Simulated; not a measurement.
## MoS2 (P6_3/mmc): pressure against volume, fitted and tested on a withheld row

The database entry behind the starting cell differs from later determinations by our own check (about 0.3 % long), so it need not match the best structure at ambient conditions.

System: MoS2 (P6_3/mmc), 4 S and 2 Mo in the cell. From the study “Phonons of MoS2 (P6_3/mmc) against volume”.

Method: DFT PBE+D3(BJ), scalar-relativistic, plane waves, PAW; PAW set soft_1. Settings shared by all rows: cutoff 420 eV, 12×12×4 k-mesh. Only the zone centre was solved, so an instability at another wavevector cannot show here.

Each row is one cell with its response, relaxed at fixed volume as far as symmetry leaves anything free; energies are extrapolated to zero smearing, and E0 is that at rest; the axis is the Cartesian z axis of the cell; shape and atoms are relaxed in each cell where symmetry leaves them free.

Computed values, one withheld:

| volume (Å³/atom) | pressure (GPa) |
| --- | --- |
| 15.577 | 8.39 |
| 15.923 | 6.06 |
| 16.269 | 4.09 |
| 16.616 | 2.44 |
| 16.962 | ? |
| 17.135 | 0.51 |
| 17.308 | 0.00 |
| 17.654 | -0.84 |
| 18 | -1.46 |
| 18.346 | -1.90 |

What pressure should the row at volume = 16.962 Å³/atom hold? Fit a suitable law to the other rows.

**Law.** The bulk modulus is B = −dP/d ln V, and it changes with volume, so the pressure is fitted as a parabola in u = ln(V/17.135). In symbols, P = c0 + c1 u + c2 u², with pressure in GPa.

**Fit.** Least squares on 9 rows gives c0 = 0.50287, c1 = -54.6042 and c2 = 291.689.

| volume (Å³/atom) | u | computed | fit | computed − fit |
| --- | --- | --- | --- | --- |
| 15.577 | -0.095328 | 8.39 | 8.359 | 0.031 |
| 15.923 | -0.073359 | 6.06 | 6.078 | -0.018 |
| 16.269 | -0.051862 | 4.09 | 4.119 | -0.029 |
| 16.616 | -0.030757 | 2.44 | 2.458 | -0.018 |
| 17.135 | 0 | 0.51 | 0.503 | 0.007 |
| 17.308 | 0.010046 | 0.00 | -0.016 | 0.016 |
| 17.654 | 0.029839 | -0.84 | -0.867 | 0.027 |
| 18 | 0.049249 | -1.46 | -1.479 | 0.019 |
| 18.346 | 0.068288 | -1.90 | -1.866 | -0.034 |

At V = 17.135, where u = 0, the slope gives B = −dP/d ln V = 54.6 GPa. The fit crosses zero pressure at u = 0.00971, V = 17.3 Å³/atom.

**Prediction.** At volume = 16.962 Å³/atom, u = -0.010148, so the law predicts 1.087 GPa. The computed value is 1.08 GPa, within one unit of its last digit of the prediction. The row lies between fitted rows, so this is an interpolation. The miss is of the size of the rounding of the printed values.

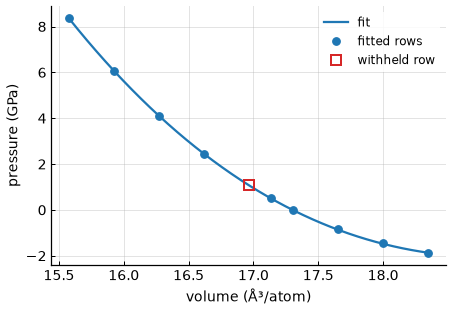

The rows, the fitted law and the withheld row.

Wall times in the study that this comes from, which may hold more runs than are used here (PBE+D3(BJ), MoS2, 6 atoms, k-mesh 12×12×4, cutoff 420 eV), all on 4 threads of Arm Neoverse V1, shared host:

| run | runs | wall time |
| --- | --- | --- |
| cell relaxation | 11 | 13 to 26 s each |
| DFPT phonons and Raman tensors | 1 | 11 min |
| DFPT phonons | 9 | 2.6 to 3 min each |

[Hosts, paths, dates, database ids (printed as entryN), source tags and the programs' standing remarks are cut or masked in the printed files.]
